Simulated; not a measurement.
KIr4P4: single-point calculation

System: KIr4P4 (slab, 9 atoms in the cell).
Method: DFT PBE, scalar-relativistic, plane waves, PAW, no spin polarisation.

The structure derives from a Materials Project entry. It belongs to a series of runs on one base structure; here: clean surface. Figures and captions count atoms from 1; the log counts them from 0 in places.

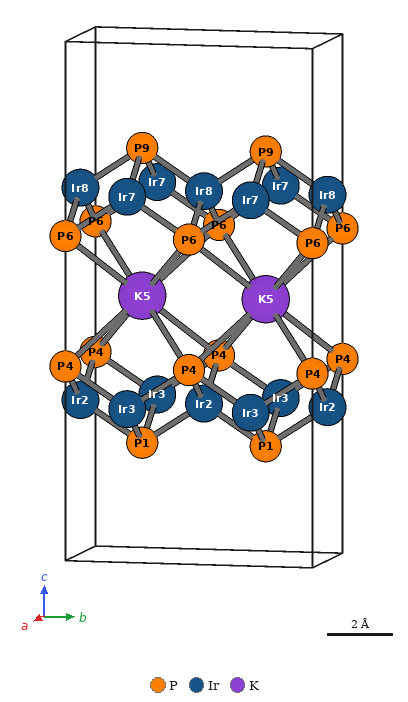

Fig. 1: The input geometry (ball-and-stick view of the 1 × 2 repeat of the cell, with the vacuum cut short, seen slightly off an axis; atoms are numbered from 1 in the order of the input). An atom can appear more than once, as a periodic image.

**Input file**
```yaml
crystal:
  lattice:
    - [3.93712506, 0.0, 0.0]
    - [0.0, 3.93712506, 0.0]
    - [0.0, 0.0, 29.1033804159]
  atoms:
    - { symbol: P, position: [0.5, 0.5, 0.3436026969] }
    - { symbol: Ir, position: [0.5, 0.0, 0.3874192651] }
    - { symbol: Ir, position: [0.0, 0.5, 0.3874192651] }
    - { symbol: P, position: [0.0, 0.0, 0.4312358333] }
    - { symbol: K, position: [0.5, 0.5, 0.5011985998] }
    - { symbol: P, position: [0.0, 0.0, 0.5710636462] }
    - { symbol: Ir, position: [0.0, 0.5, 0.6150859733] }
    - { symbol: Ir, position: [0.5, 0.0, 0.6150859733] }
    - { symbol: P, position: [0.5, 0.5, 0.6595046265] }
basis:
  ecutwfc: 420.0
  fft_grid_basis: typed
kpoints:
  mp_grid: { grid: [15, 15, 1] }
hamiltonian:
  xc: pbe
  pseudopotentials: { kind: paw }
scf:
  occupations: { method: gaussian, width: 0.05 }
output:
  forces: true
  eigenvalues: true
  band_densities:
    - { e_range: [-2.0, -1.0] }
    - { e_range: [-1.0, -0.5] }
    - { e_range: [-0.5, -0.25] }
    - { e_range: [-0.25, 0.0] }
    - { e_range: [0.0, 0.25] }
    - { e_range: [0.25, 0.5] }
    - { e_range: [0.5, 1.0] }
    - { e_range: [1.0, 1.5] }
  band_residual_tolerance: 1.0e-05
  write_potential: true
  elf: true
  write_density: true
  volumetric_format: npy
efield:
  axis: 3
  dipole_correction: true
  ramp_width: 0.04
checkpoint:
  read: start.run
  write: ck
  compress: false
  write_wavefunctions: false
  write_every: 100000
```

Run on 1 thread of Arm Neoverse N1, 98 GiB of memory available, shared host.

Command:
```bash
dft run input.yaml --threads 1 --pin off --max-ram 2211MiB --backend cpu --events-out ev --progress --plain --runs-dir out
```

**Log**
```
Engine: dft, aarch64-unknown-linux-gnu
Pseudopotentials: kind: paw
Pseudopotential: P, paw, valence charge 5, recommended cutoff 420 eV (normal), P.paw
Pseudopotential: Ir, paw, valence charge 17, recommended cutoff 420 eV (normal), Ir.paw
Pseudopotential: K, paw, valence charge 9, recommended cutoff 420 eV (normal), K.paw
Functional definition: PBE
  parameter kappa = 0.804
  parameter beta = 0.06672455060314922
  exchange = pbe_x(kappa = kappa, mu = beta*pi^2/3)
  correlation = pbe_c(beta = beta)
Crystal: 9 atoms, lattice volume = 451.130 Å³
Basis set: ecut = 420 eV, 8857 PW (Γ), exchange–correlation on 54×54×400 points (8 copies of the dense FFT grid, shifted against one another)
Bands: 59, of which v1, the nominal top of the filled ones, is band 49 counted from 1 (48 counted from 0)
Symmetry: 8 space group operations
Space group: P4mm (ITA 99), of the structure as read, at distance tolerance 7.7e-5 Å
k-points: 36 of 225
Non-local potential: P, projectors of the file, l = 0: 2, l = 1: 2, l = 2: 2
Non-local potential: Ir, projectors of the file, l = 0: 3, l = 1: 2, l = 2: 2, l = 3: 1
Non-local potential: K, projectors of the file, l = 0: 3, l = 1: 2, l = 2: 2
PAW form: soft (Blöchl's): semilocal exchange-correlation on the pseudo side does not see the compensation charge
PAW one-centre angular grid: P, 110 points (default); XC on 64 Gauss nodes
PAW one-centre angular grid: Ir, 590 points (default); XC on 64 Gauss nodes
PAW one-centre angular grid: K, 110 points (default); XC on 64 Gauss nodes
Initial density: read from a saved state, or passed on in memory by an earlier SCF of this step, an earlier step, the calling program or the single point that the run made first
Stability of the state it starts from, as read at its close in the unpolarized treatment: not read negative (Ritz values of 1 − χ₀K, real part plus size of imaginary part, from 1.0 to 1.3, by its mixing steps under the symmetry group of the SCF that read it)
Initial wavefunctions: pseudopotential atomic-orbital guess
Functional: x = pbe(κ = 0.804, μ = 0.2195149727645171), c = pbe(β = 0.06672455060314922)
iter 1 solved again at ethr=5.53e-6 eV; its pass at ethr=3.10e-3 eV (dr2=5.36e-3 eV) is discarded
SCF iter   1: F=—  HF=-52306.645641 eV  |F-HF|=—  |Δ(HF+E_count)|=         —  Δρ=4.44e-4  dr2=3.50e-3  ethr=5.53e-6  p=0.000 e·Å  D=1.05e-4 V/Å  ΔV_dip=-0.00 eV  dr2_dipole=1.87e-5  V_vac-E_F(+/−)=4.71/4.72 eV  ⟨swp⟩=2.9  Hψ=16743  notcnv=0
efield: sawtooth ramp at fractional position 0.9800 (handed on by an earlier solve), width 0.0400; the density the first Hamiltonian is built on has a dipole p = 0.000 e·Å; the dipole correction subtracts the counter field D = 1.05e-4 V/Å, which shifts the + side's vacuum level by -0.00 eV against the − side's; the planar-averaged density in the ramp window peaks in size at 2.2e-6 e/Å³
preconditioner: auto → LDOS  [metal: Δε(μ)=0.035 eV  Ē_g=8.425 eV  σ=0.050 eV  W_gap=0.37  n_scr=70 (ndim 8)  ℏωp=13.9 eV  f_vac=0.587  D(μ)=2.05/eV (n_scr^D=8)  β→1.0]
SCF iter   2: F=—  HF=-52306.645679 eV  |F-HF|=—  |Δ(HF+E_count)|=   3.71e-5  Δρ=3.20e-4  dr2=3.97e-3  ethr=3.61e-6  p=0.000 e·Å  D=5.48e-5 V/Å  ΔV_dip=-0.00 eV  dr2_dipole=1.26e-6  V_vac-E_F(+/−)=4.75/4.75 eV  ⟨swp⟩=2.0  Hψ=2916  notcnv=0
SCF iter   3: F=—  HF=-52306.645304 eV  |F-HF|=—  |Δ(HF+E_count)|=   3.75e-4  Δρ=4.77e-5  dr2=4.41e-5  ethr=3.61e-6  p=0.000 e·Å  D=2.08e-5 V/Å  ΔV_dip=-0.00 eV  dr2_dipole=6.71e-7  V_vac-E_F(+/−)=4.73/4.73 eV  ⟨swp⟩=2.0  Hψ=2529  notcnv=0
SCF iter   4: F=—  HF=-52306.645405 eV  |F-HF|=—  |Δ(HF+E_count)|=   1.02e-4  Δρ=1.36e-5  dr2=4.32e-6  ethr=4.55e-8  p=0.000 e·Å  D=1.10e-5 V/Å  ΔV_dip=-0.00 eV  dr2_dipole=9.21e-8  V_vac-E_F(+/−)=4.73/4.73 eV  ⟨swp⟩=2.1  Hψ=3149  notcnv=0
SCF iter   5: F=—  HF=-52306.645405 eV  |F-HF|=—  |Δ(HF+E_count)|=   2.54e-9  Δρ=7.09e-6  dr2=4.10e-7  ethr=4.45e-9  p=0.000 e·Å  D=3.81e-6 V/Å  ΔV_dip=-0.00 eV  dr2_dipole=4.01e-9  V_vac-E_F(+/−)=4.73/4.73 eV  ⟨swp⟩=2.0  Hψ=3257  notcnv=0
SCF iter   6: F=-52306.645405 eV  HF=-52306.645405 eV  |F-HF|=2.02e-9  |Δ(HF+E_count)|=   4.66e-8  Δρ=1.45e-6  dr2=2.95e-8  ethr=1.03e-10  p=0.000 e·Å  D=3.80e-6 V/Å  ΔV_dip=-0.00 eV  dr2_dipole=1.97e-9  V_vac-E_F(+/−)=4.73/4.73 eV  ⟨swp⟩=22.2  Hψ=19449  notcnv=0
SCF 1 converged in 6 iterations: F = -52306.645405 eV  dr2 = 2.95e-8
  greatest PAW one-centre occupation: 1.000 electrons in one spin orbital (limit 2), on the Ir atom at site 2 (counted from 0), in its partial waves of l = 0
NSCF: frozen V_eff on 9 k-points
efield: sawtooth ramp at fractional position 0.9800 (kept from the solve that this one continues, or follows in the run), width 0.0400; the density the first Hamiltonian is built on has a dipole p = 0.000 e·Å; the dipole correction subtracts the counter field D = 3.80e-6 V/Å, which shifts the + side's vacuum level by -0.00 eV against the − side's; the planar-averaged density in the ramp window peaks in size at 2.2e-6 e/Å³
WARN: The output density's exchange-correlation potential varies sharply where the density is thin. Do not read a vacuum level from v_tot or v_xc, or from such a field of the output density. On a cell that repeats whose density bears no net charge and no dipole along the vacuum's axis use v_es (v_loc + v_h of the components); under efield.dipole_correction with no amplitude use v_es + v_field, which holds any external_charges[].barrier, or the levels of the report's work_function block, which leave it out; under a non-zero efield.amplitude the vacuum is tilted and has no level; on a cell that repeats and bears such a dipole with no correction it is tilted too, and efield.dipole_correction with no amplitude gives each side of its ramp a level where efield: is served; in a cell that repeats whose density bears a net charge (total_charge, or a fill off its count) it is curved and has none; of a slab under crystal.periodic whose density bears no net charge use v_es, which has a level on each side, short of where the two are joined; of another it falls or rises all the way out and has none; of a slab beside external_charges read slab_vacuum_level instead, which it has where they leave it neutral. The grid or the basis barely resolves most such structure, and the values can differ between equally converged runs; as a rule a tighter scf.convergence.dr2_threshold does not remove it. Where the density itself ripples (under the LDA too) a higher basis.ecutwfc lessens it. The files hold the spikes' plane waves up to the density's cutoff. Files: v_tot_of_output_density and the like, and their columns of v_z.tsv (output.write_potential); v_xc_of_output_density and the like, and their columns of v_comp_z.tsv (output.write_potential_components). Measured: with its Gaussian average of σ = 0.25 Å subtracted twice, the exchange-correlation potential is over 0.1 eV at 5 of the grid points where the equally averaged density (valence and model cores) is under 1e-3 e/Å³, and 0.174 eV at the most among them, at an averaged density of 4.5e-9 e/Å³. The input density's (outcome.potential() and, of a run that writes arrays, v_tot and v_xc) is over 0.1 eV, so measured, at 4 points of its own thin density, 0.110 eV at the most. See output.write_potential in the manual, Limitations
SCF converged after 6 iterations
Free energy (F): -52306.645405 eV
Harris-Foulkes:  -52306.645405 eV  (|F-HF|=2.02e-9)
Internal energy: -52306.642843 eV  (E = F + TS)
E sigma→0 (E₀):  -52306.644124 eV
Entropy (-TS):   -0.002562 eV (-0.285 meV/atom)
Fermi energy:    1.928894 eV
Dipole field:    D = -0.000036 V/Å  (p = -0.000090 e·Å, saw-weighted, corrected)
Work function:   Φ+ = 4.7319 eV   Φ− = 4.7309 eV
Levels:          The Fermi level and band energies are counted from a zero that moves with the ramp; work functions are not
--- Per-component energies (eV) ---
  E_band       = -2182.231396
  E_kinetic    = 3037.836987
  E_local      = -112245.997444  (includes V_loc(G=0)·N_el)
  E_nonlocal   = 437.537258
  E_hartree    = 54593.960177
  E_xc         = -1454.828827
  E_vxc        = -1610.466327  (∫ρ·V_xc dr)
  E_paw        = -39954.374549  (= ΣΔE_a)
  E_vpaw       = -989.032013  (= ΣTr[D̂ρ^β])
  E_aug_tail   = 0.000256  (compensation charges beyond the density's cutoff)
  E_efield     = 0.000000  (sawtooth field / dipole correction)
  E_vefield    = 0.000129  (∫n·V_field dr)
  E_ewald      = 43279.223298
  E_smearing   = -0.002562  (= −TS)
  E_closure    = -0.000000  (closes the sum)
  Σ components = -52306.645405   (vs F -52306.645405, Δ=0.00e0)
--- Forces (eV/Å), atoms counted from 1 ---
  atom   1  P      0.00000000     0.00000000    -0.31800606
  atom   2  Ir    -0.00000000     0.00000000     0.08766725
  atom   3  Ir     0.00000000     0.00000000     0.08766725
  atom   4  P     -0.00000000     0.00000000     0.11415344
  atom   5  K      0.00000000     0.00000000     0.00230687
  atom   6  P      0.00000000     0.00000000     0.04698011
  atom   7  Ir     0.00000000     0.00000000    -0.03180869
  atom   8  Ir     0.00000000     0.00000000    -0.03180869
  atom   9  P      0.00000000     0.00000000     0.04284987
  max |Σ_I F_I| component: 1.34e-6 eV/Å
--- Band table (eV; the first three rows and the last of 36) ---
  k-point 0: bands = ["-90.7404", "-90.7088", "-90.7082", "-90.6768", "-47.9348", "-47.9348", "-47.8962", "-47.8962", "-47.6318", "-47.6318", "-47.5938", "-47.5938", "-47.4725", "-47.4461", "-47.4019", "-47.3757", "-29.1697", "-12.7428", "-12.6115", "-12.6115", "-11.3593", "-11.2353", "-9.8364", "-9.7583", "-4.7235", "-4.2819", "-4.2037", "-4.2037", "-4.1816", "-4.1526", "-4.1526", "-4.1218", "-4.0995", "-4.0708", "-1.9933", "-1.9933", "-1.9371", "-1.9371", "-0.4016", "-0.3636", "0.6094", "0.8222", "0.8842", "1.2690", "1.6732", "1.6732", "1.7145", "1.7145", "2.7793", "2.8217", "2.8231", "3.7200", "4.3227", "5.2343", "5.2462", "5.2462", "5.3117", "5.3117", "5.4020"]
  k-point 1: bands = ["-90.7400", "-90.7086", "-90.7085", "-90.6771", "-47.9318", "-47.9315", "-47.8932", "-47.8930", "-47.6354", "-47.6352", "-47.5974", "-47.5971", "-47.4717", "-47.4453", "-47.4026", "-47.3765", "-29.1691", "-12.7377", "-12.6235", "-12.6106", "-11.3186", "-11.1996", "-9.8228", "-9.7465", "-4.6931", "-4.3442", "-4.2841", "-4.2288", "-4.2284", "-4.1296", "-4.0417", "-4.0337", "-4.0072", "-3.9869", "-2.0383", "-2.0361", "-1.9828", "-1.9796", "-0.4118", "-0.3747", "0.6020", "0.7471", "0.8095", "1.2518", "1.4841", "1.5168", "1.5199", "1.5612", "2.8746", "2.9037", "2.9127", "3.7854", "4.3428", "4.9864", "5.1087", "5.2239", "5.3039", "5.3553", "5.7060"]
  k-point 2: bands = ["-90.7390", "-90.7096", "-90.7074", "-90.6782", "-47.9229", "-47.9219", "-47.8844", "-47.8833", "-47.6462", "-47.6451", "-47.6081", "-47.6071", "-47.4693", "-47.4430", "-47.4048", "-47.3787", "-29.1674", "-12.7237", "-12.6565", "-12.6079", "-11.2004", "-11.0947", "-9.7858", "-9.7145", "-4.6163", "-4.4255", "-4.3158", "-4.2736", "-4.2591", "-4.0529", "-3.9019", "-3.8732", "-3.8328", "-3.7792", "-2.1781", "-2.1599", "-2.1152", "-2.1023", "-0.4580", "-0.4180", "0.5289", "0.5608", "0.5924", "1.0519", "1.1099", "1.1523", "1.1958", "1.2108", "3.0565", "3.0746", "3.1029", "3.8781", "4.2254", "4.8196", "4.8949", "5.1588", "5.2770", "5.4762", "6.0572"]
  k-point 35: bands = ["-90.7245", "-90.7241", "-90.6930", "-90.6926", "-47.9761", "-47.9718", "-47.9393", "-47.9309", "-47.6056", "-47.6011", "-47.5695", "-47.5615", "-47.4365", "-47.4358", "-47.4103", "-47.4095", "-29.1427", "-12.7899", "-12.7888", "-12.6066", "-9.5322", "-9.4623", "-9.2677", "-9.2178", "-5.7480", "-5.7193", "-5.6779", "-5.6484", "-2.8086", "-2.7790", "-2.7351", "-2.7061", "-2.0307", "-1.9745", "-1.8580", "-1.8313", "-1.7881", "-1.6841", "-1.6273", "-1.5712", "-1.2756", "-0.4588", "-0.2398", "-0.2134", "0.0492", "0.0905", "0.1743", "0.2201", "0.8963", "0.8975", "0.9032", "0.9259", "3.1043", "3.1139", "3.1443", "3.1549", "6.9070", "7.1942", "7.2756"]
--- Band densities, each state counted as filled ---
  window                                       electrons  max residual (eV)  cut levels
  e_range: [-2, -1]                             7.635556             3.5e-9           0
  e_range: [-1, -0.5]                           1.182222             3.3e-9           0
  e_range: [-0.5, -0.25]                        0.444444             3.2e-9           0
  e_range: [-0.25, 0]                           0.373333             4.0e-9           0
  e_range: [0, 0.25]                            0.426667             2.7e-6           0
  e_range: [0.25, 0.5]                          0.462222             2.4e-6           0
  e_range: [0.5, 1]                             1.484444             2.5e-6           0
  e_range: [1, 1.5]                             4.586667             4.4e-6           0
```

**File band_densities.tsv**
```
# window	n_electrons	max_residual_ev	n_cut_levels
# fermi_ev = 1.928894
# range_zeros_ev = 1.928894
# range_zeros_ev: from where a range's energies are measured, in spin up and in spin down where the run solves two channels
e_range_-2_-1	7.635556	3.525e-9	0
e_range_-1_-0.5	1.182222	3.347e-9	0
e_range_-0.5_-0.25	0.444444	3.245e-9	0
e_range_-0.25_0	0.373333	4.047e-9	0
e_range_0_0.25	0.426667	2.735e-6	0
e_range_0.25_0.5	0.462222	2.377e-6	0
e_range_0.5_1	1.484444	2.466e-6	0
e_range_1_1.5	4.586667	4.396e-6	0
```

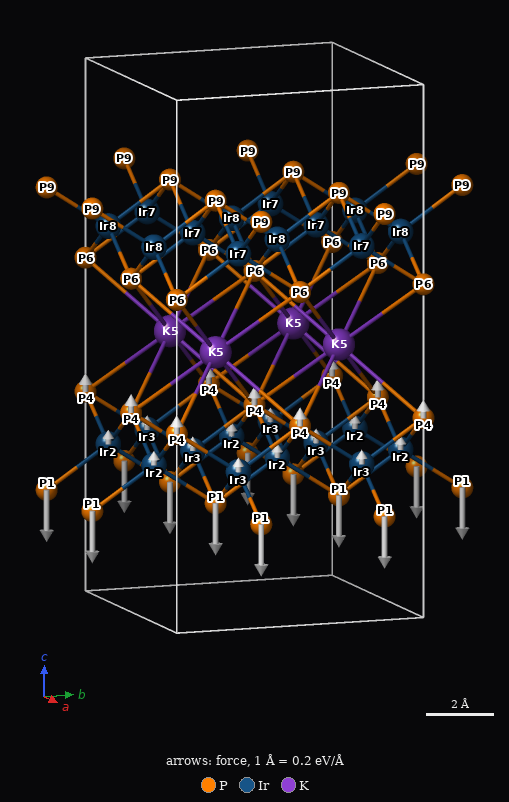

Fig. 2: Forces on the atoms as white arrows (ball-and-stick view of the 2 × 2 repeat of the cell, with the vacuum cut short, seen slightly off an axis; bonded neighbours outside the cell are drawn too; atoms are numbered from 1 in the order of the input); the smallest are left out. The largest act on P1 (0.32 eV/Å); P4 (0.11 eV/Å). The geometry is not a stationary point of this energy.

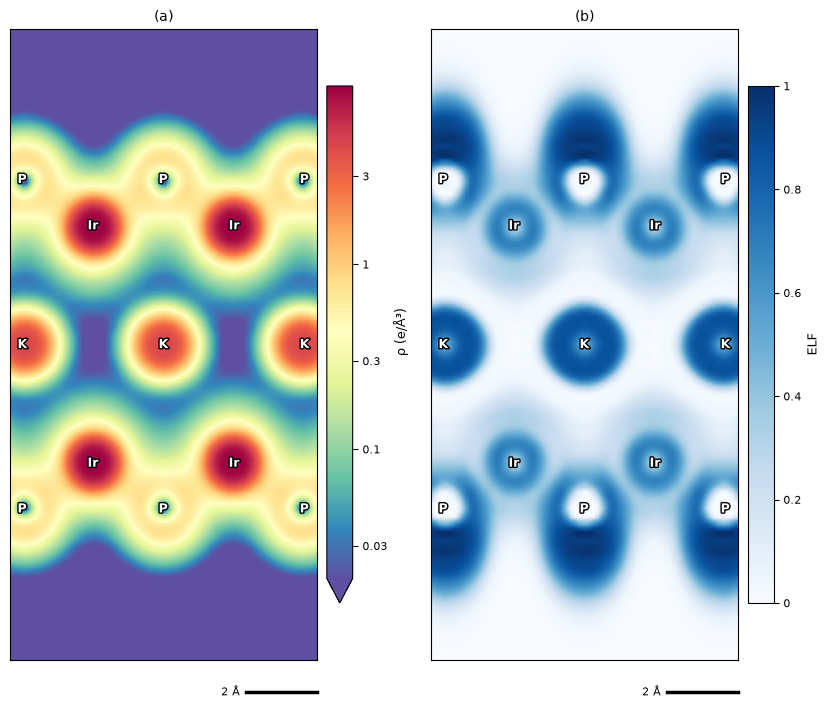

Fig. 3: (a) valence electron density; (b) electron localisation function on the (100) plane of the calculation cell, a cut from vacuum to vacuum. P–Ir (2.35 Å): the density is about 0.73 e/Å³ at the midpoint; the ELF is about 0.50 at the midpoint. The density dies away to nearly zero in the vacuum. The strong features right at Ir and K lie inside the PAW spheres (semicore, d or f shells) and say nothing about bonding. In a PAW calculation such maps are meaningful between the atoms, not at the nuclei.

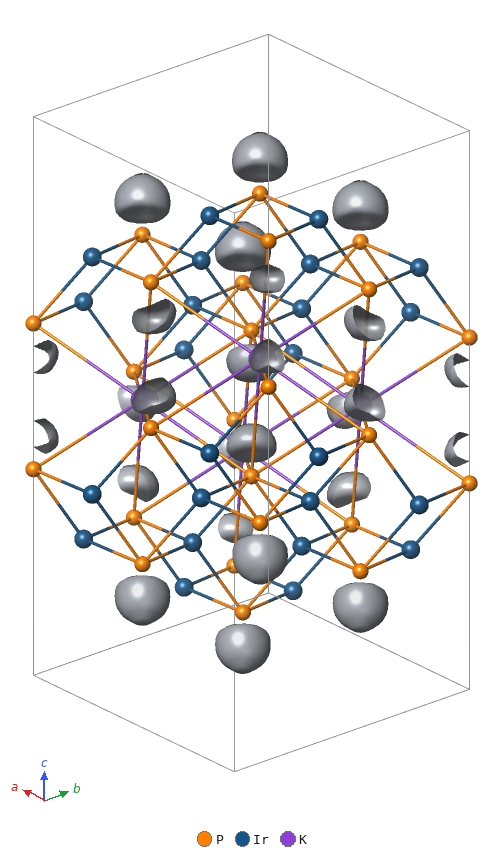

Fig. 4: Isosurface of the electron localisation function at 0.9 (grey), seen at an oblique angle. Core shells and regions of very low density are left out. Sticks mark near contacts. Along the contacts the grid gives the following. P–Ir (2.35 Å): the ELF is about 0.50 at the midpoint. K–P (3.45 Å): the ELF peaks at about 0.85 in the valence shell of P, 0.9 Å from its nucleus, and drops to about 0 between the two atoms; a polar contact without a shared pair, in a metal.

**Results in brief**

- outcome: converged
- electrons treated: 97
- free energy: −52306.6454 eV
- work function, top face: 4.73 eV
- work function, bottom face: 4.73 eV
- Fermi energy: 1.929 eV
- gap on the k-point mesh: none (metallic)
- work function (upper face): 4.73 eV
- largest force (length of the vector): 0.318 eV/Å
- wall time: 5 min
- peak memory: 0.94 GiB

**Remarks**

Warnings of the run: the exchange-correlation potential is rough where the density is thin. Spin–orbit coupling is left out, which matters for Ir.
